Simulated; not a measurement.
**AlHF2: geometry relaxation**

The run: geometry relaxation of AlHF2. Method and program: RKS PBE0-D4/def2-TZVP.

Figures and captions count atoms from 1; the log counts them from 0 in places.

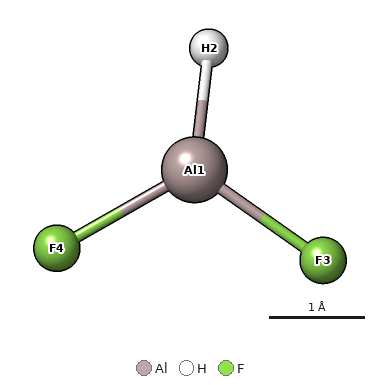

*The structure as given in the input (ball-and-stick view, seen at a tilt; atoms are numbered from 1 in the order of the input). Sticks mark near contacts.*

Bond lengths as drawn: Al–F 1.67 Å and Al–H 1.58 Å.

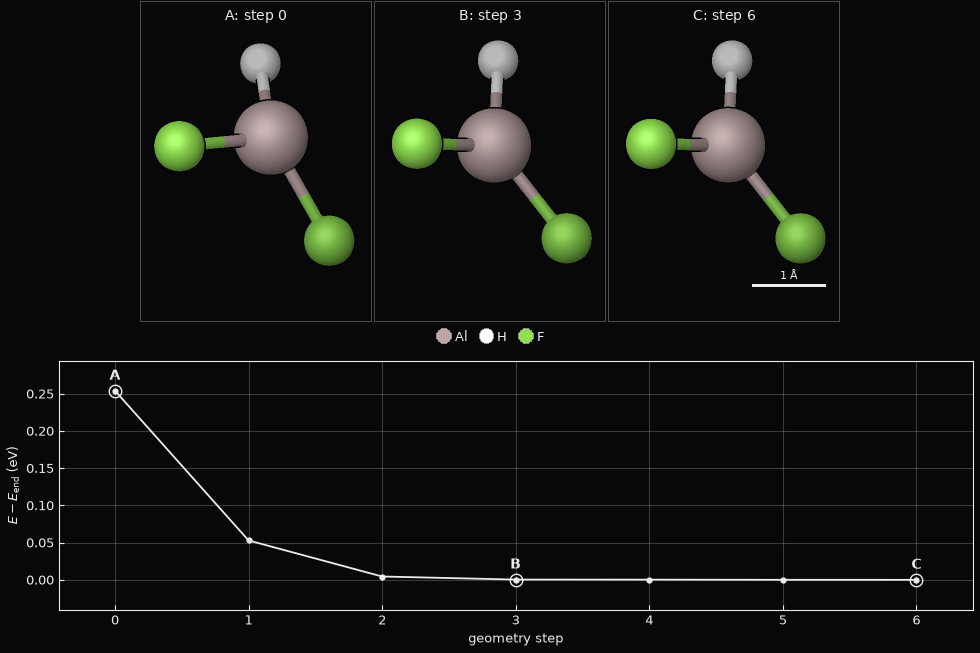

*Frames of the relaxation (ball-and-stick view, seen at a tilt) above the curves, on which the letters mark them (the first geometry is step 0 here and step 1 in the log).*

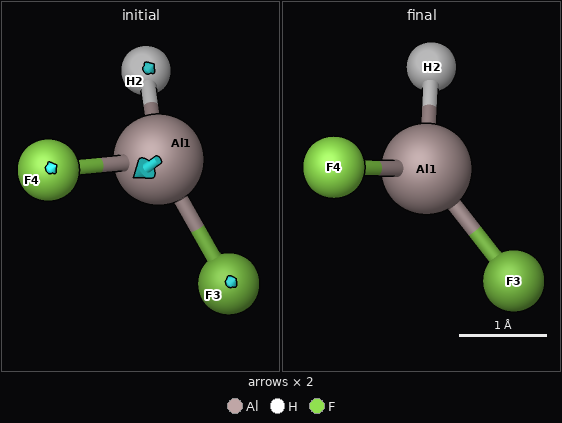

*Before (left) and after (right) the relaxation, at one scale (ball-and-stick view, seen at a tilt). The teal arrows give the displacements, magnified 2 times.*

After 6 geometry steps the energy has fallen by 0.254 eV. The largest force component goes from 1.6 to 0.00029 eV/Å. Al1 moves most after the best rigid fit: 0.22 Å. Largest moves by element: Al 0.22 Å, H 0.08 Å, F 0.07 Å. Among the contacts that change: Al1–F3 1.670 → 1.639 Å, Al1–H2 1.582 → 1.559 Å. Among the angles that change: H2–Al1–F3 117.3° → 121.0°, H2–Al1–F4 117.9° → 121.0°, F3–Al1–F4 115.1° → 118.0°. (Atoms are counted from 1 in the order of the input.)

The input that produced these results follows, with the program's output.

Input:
```yaml
crystal:
  periodic: [false, false, false]
  atoms:
    - {symbol: Al, position_ang: [-0.976964, 0.904359, 0.857712]}
    - {symbol: H, position_ang: [-0.798361, 2.246764, 0.039444]}
    - {symbol: F, position_ang: [-2.211740, -0.118054, 0.390543]}
    - {symbol: F, position_ang: [-0.672339, 0.944496, 2.497093]}
basis:
  gaussian: {orbitals: def2-TZVP}
hamiltonian: {xc: pbe0, dispersion: d4}
relax: {f_tol: 0.005, max_steps: 200}
```

Command:
```bash
dft run in.yaml --threads 8 --pin off --events-out ev --progress --plain --max-ram 19148MiB
```

The program's output:
```
Functional definition: PBE0
  name "PBE0"
  cite "Adamo & Barone, J. Chem. Phys. 110, 6158 (1999) doi:10.1063/1.478522"
  cite "Perdew, Burke & Ernzerhof, Phys. Rev. Lett. 77, 3865 (1996) doi:10.1103/PhysRevLett.77.3865"
  parent pbe
  parameter a = 0.25
  parameter kappa = 0.804
  parameter beta = 0.06672455060314922
  exchange = (1 - a)*pbe_x(kappa = kappa, mu = beta*pi^2/3) + a*exact_x
  correlation = pbe_c(beta = beta)
635 factors; their error is unknown
mean field evaluation 1: about -12041.0051 eV, gradient 5.2e1 eV
mean field evaluation 2: about -12032.6561 eV, gradient 9.4e1 eV
mean field evaluation 4: about -12044.9250 eV, gradient 6.1e-1 eV
mean field evaluation 8: about -12044.9610 eV, gradient 1.2e-1 eV
mean field -12044.96098899 eV, -442.6441519774 hartree, gradient 6.6e-5 eV, S^2 0.000000; 0 other end points of the search recorded, 0 dependent functions left out
the calculation of the forces begins
reference -12044.96101558 eV, -442.6441529546 hartree; 16, 16 occupied and 89, 89 virtual orbitals, 635 factors
relax step   1: F+E_penalty+E_count = -12044.99491191 eV  Δ(F+E_penalty+E_count) = +0.000e0 eV  max|allowed force component| = 1.609e0 eV/Å  Δτ_max = 0.0000 Å  (22 SCF iters, accepted)
these checks for a lower state are left out or cut short: starts, cluster_reference, orbital_swaps, neighbouring_geometries, increment
635 factors; their error is unknown
mean field evaluation 16: about -12045.1265 eV, gradient 3.6e-1 eV
mean field -12045.16223783 eV, -442.6515477359 hartree, gradient 1.9e-5 eV, S^2 0.000000; 0 other end points of the search recorded, 0 dependent functions left out
the calculation of the forces begins
reference -12045.16226469 eV, -442.6515487230 hartree; 16, 16 occupied and 89, 89 virtual orbitals, 635 factors
relax step   2: F+E_penalty+E_count = -12045.19602591 eV  Δ(F+E_penalty+E_count) = -2.011e-1 eV  max|allowed force component| = 1.047e0 eV/Å  Δτ_max = 0.1989 Å  (29 SCF iters, accepted)
these checks for a lower state are left out or cut short: starts, cluster_reference, orbital_swaps, neighbouring_geometries, increment
635 factors; their error is unknown
mean field -12045.21049149 eV, -442.6533210252 hartree, gradient 1.0e-5 eV, S^2 0.000000; 0 other end points of the search recorded, 0 dependent functions left out
the calculation of the forces begins
reference -12045.21051848 eV, -442.6533220174 hartree; 16, 16 occupied and 89, 89 virtual orbitals, 635 factors
relax step   3: F+E_penalty+E_count = -12045.24446601 eV  Δ(F+E_penalty+E_count) = -4.844e-2 eV  max|allowed force component| = 3.245e-1 eV/Å  Δτ_max = 0.0492 Å  (26 SCF iters, accepted)
these checks for a lower state are left out or cut short: starts, cluster_reference, orbital_swaps, neighbouring_geometries, increment
635 factors; their error is unknown
mean field evaluation 32: about -12045.2146 eV, gradient 8.5e-2 eV
mean field -12045.21465477 eV, -442.6534740230 hartree, gradient 2.3e-5 eV, S^2 0.000000; 0 other end points of the search recorded, 0 dependent functions left out
the calculation of the forces begins
reference -12045.21468174 eV, -442.6534750143 hartree; 16, 16 occupied and 89, 89 virtual orbitals, 635 factors
relax step   4: F+E_penalty+E_count = -12045.24858948 eV  Δ(F+E_penalty+E_count) = -4.123e-3 eV  max|allowed force component| = 8.812e-2 eV/Å  Δτ_max = 0.0096 Å  (25 SCF iters, accepted)
these checks for a lower state are left out or cut short: starts, cluster_reference, orbital_swaps, neighbouring_geometries, increment
635 factors; their error is unknown
mean field -12045.21474064 eV, -442.6534771789 hartree, gradient 8.4e-6 eV, S^2 0.000000; 0 other end points of the search recorded, 0 dependent functions left out
the calculation of the forces begins
reference -12045.21476762 eV, -442.6534781704 hartree; 16, 16 occupied and 89, 89 virtual orbitals, 635 factors
relax step   5: F+E_penalty+E_count = -12045.24868201 eV  Δ(F+E_penalty+E_count) = -9.253e-5 eV  max|allowed force component| = 8.557e-2 eV/Å  Δτ_max = 0.0024 Å  (21 SCF iters, accepted)
these checks for a lower state are left out or cut short: starts, cluster_reference, orbital_swaps, neighbouring_geometries, increment
635 factors; their error is unknown
mean field -12045.21497079 eV, -442.6534856368 hartree, gradient 2.4e-5 eV, S^2 0.000000; 0 other end points of the search recorded, 0 dependent functions left out
the calculation of the forces begins
reference -12045.21499777 eV, -442.6534866282 hartree; 16, 16 occupied and 89, 89 virtual orbitals, 635 factors
relax step   6: F+E_penalty+E_count = -12045.24890563 eV  Δ(F+E_penalty+E_count) = -2.236e-4 eV  max|allowed force component| = 1.845e-2 eV/Å  Δτ_max = 0.0026 Å  (21 SCF iters, accepted)
these checks for a lower state are left out or cut short: starts, cluster_reference, orbital_swaps, neighbouring_geometries, increment
635 factors; their error is unknown
mean field -12045.21499099 eV, -442.6534863787 hartree, gradient 6.8e-6 eV, S^2 0.000000; 0 other end points of the search recorded, 0 dependent functions left out
the calculation of the forces begins
reference -12045.21501797 eV, -442.6534873702 hartree; 16, 16 occupied and 89, 89 virtual orbitals, 635 factors
relax step   7: F+E_penalty+E_count = -12045.24892661 eV  Δ(F+E_penalty+E_count) = -2.097e-5 eV  max|allowed force component| = 2.860e-4 eV/Å  Δτ_max = 0.0015 Å  (21 SCF iters, accepted)
635 factors; their error is unknown
mean field evaluation 64: about -12045.2150 eV, gradient 2.3e-3 eV
mean field -12045.21499099 eV, -442.6534863787 hartree, gradient 6.9e-6 eV, S^2 0.000000; 1 other end points of the search recorded, 0 dependent functions left out
the calculation of the forces begins
reference -12045.21501797 eV, -442.6534873702 hartree; 16, 16 occupied and 89, 89 virtual orbitals, 635 factors
Total energy: -12045.24895359 eV, -442.6547344813 hartree
Atom 0 at    -1.156088     1.019213     0.927255 Å, force     0.000279     0.000205    -0.000210 eV/Å
Atom 1 at    -0.734391     2.211223     0.014683 Å, force     0.000045     0.000052     0.000227 eV/Å
Atom 2 at    -2.152580    -0.157619     0.372425 Å, force    -0.000219    -0.000286     0.000109 eV/Å
Atom 3 at    -0.616346     0.904747     2.470429 Å, force    -0.000104     0.000029    -0.000125 eV/Å
Dipole moment:     0.076551     0.216495    -0.165633 e Å
```

Trajectory as extended XYZ (Å, eV, eV/Å), 7 frames, from step=1 to step=7:
```
4
Properties=species:S:1:pos:R:3:forces:R:3 step=1 energy=-12044.99491
Al   -0.9770    0.9044    0.8577   -1.6087   0.5199   0.8418
H    -0.7984    2.2468    0.0394    0.4098  -0.4373  -0.0619
F    -2.2117   -0.1181    0.3905    0.9375   0.1914   0.0625
F    -0.6723    0.9445    2.4971    0.2614  -0.2740  -0.8424
4
Properties=species:S:1:pos:R:3:forces:R:3 step=2 energy=-12045.19603
Al   -1.1289    1.0226    0.9076   -0.4651  -0.6677   0.6368
H    -0.7304    2.2447   -0.0074   -0.0236  -0.2557   0.1560
F    -2.1752   -0.1803    0.3826    0.7230   0.7941   0.2542
F    -0.6249    0.8905    2.5019   -0.2343   0.1293  -1.0470
4
Properties=species:S:1:pos:R:3:forces:R:3 step=3 energy=-12045.24447
Al   -1.1612    1.0123    0.9353    0.1298   0.3245  -0.2724
H    -0.7366    2.2038    0.0192   -0.0109  -0.0135   0.0188
F    -2.1490   -0.1502    0.3656   -0.2034  -0.2547  -0.0702
F    -0.6126    0.9117    2.4648    0.0844  -0.0563   0.3238
4
Properties=species:S:1:pos:R:3:forces:R:3 step=4 energy=-12045.24859
Al   -1.1562    1.0156    0.9301    0.0196   0.0881  -0.0767
H    -0.7349    2.2115    0.0138   -0.0159  -0.0553   0.0443
F    -2.1538   -0.1567    0.3687   -0.0020  -0.0159   0.0150
F    -0.6144    0.9072    2.4722   -0.0017  -0.0169   0.0174
4
Properties=species:S:1:pos:R:3:forces:R:3 step=5 energy=-12045.24868
Al   -1.1559    1.0166    0.9293    0.0189   0.0856  -0.0746
H    -0.7346    2.2124    0.0131   -0.0154  -0.0535   0.0430
F    -2.1531   -0.1569    0.3710   -0.0112  -0.0219   0.0020
F    -0.6159    0.9054    2.4714    0.0076  -0.0101   0.0296
4
Properties=species:S:1:pos:R:3:forces:R:3 step=6 energy=-12045.24891
Al   -1.1558    1.0182    0.9280    0.0004   0.0185  -0.0184
H    -0.7350    2.2105    0.0148    0.0008  -0.0036   0.0041
F    -2.1528   -0.1568    0.3711   -0.0032  -0.0092   0.0035
F    -0.6158    0.9056    2.4708    0.0020  -0.0057   0.0108
4
Properties=species:S:1:pos:R:3:forces:R:3 step=7 energy=-12045.24893
Al   -1.1561    1.0192    0.9273    0.0003   0.0002  -0.0002
H    -0.7344    2.2112    0.0147    0.0000   0.0001   0.0002
F    -2.1526   -0.1576    0.3724   -0.0002  -0.0003   0.0001
F    -0.6163    0.9047    2.4704   -0.0001   0.0000  -0.0001
```

Summary:

- outcome: converged
- total energy: −12045.2490 eV
- mean-field energy: −12045.2150 eV
- dispersion energy: −0.0339 eV
- SCF solution under orbital rotations: stable
- largest force (length of the vector) at the end: under 0.001 eV/Å
- dipole moment: 1.36 D
- hardware: 8 threads of Intel Xeon, 31 GiB of memory available, shared host
- wall time: 2.1 s (CPU time 11 s)
- peak memory: 0.51 GiB
